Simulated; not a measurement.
# Heat capacity of InAs from its phonons

InAs (space group F4̄3m, No. 216), a = 6.028 Å. The phonons behind the curve were computed with LDA by linear response on a 4 × 4 × 4 mesh of wavevectors.

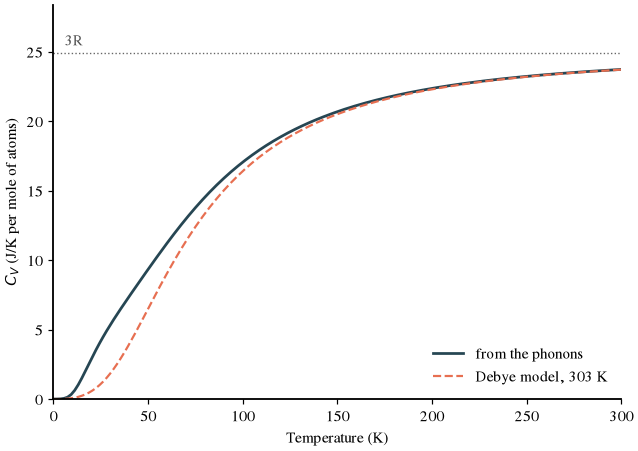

At 300 K the heat capacity is 23.7 J/K per mole of atoms, 95 % of the classical 3R = 24.9. Half of 3R is reached at 67 K and 90 % at 204 K. The highest phonon frequency is 228 cm⁻¹, which corresponds to 328 K: far below that temperature the stiffest modes are hardly excited. The dashed line is a Debye model with 303 K, taken from the second moment of the spectrum. It departs most near 34 K, where it is 3.6 J/K lower than the sum over the computed modes. The calculation is harmonic and at constant volume, so a measured heat capacity at constant pressure lies somewhat higher at high temperature.

Measured cost: 24 min on 4 threads of Arm Neoverse V1, shared host (DFPT phonons, LDA, InAs, 2 atoms, k-mesh 12×12×12, cutoff 1088.5 eV, q-mesh 4×4×4).
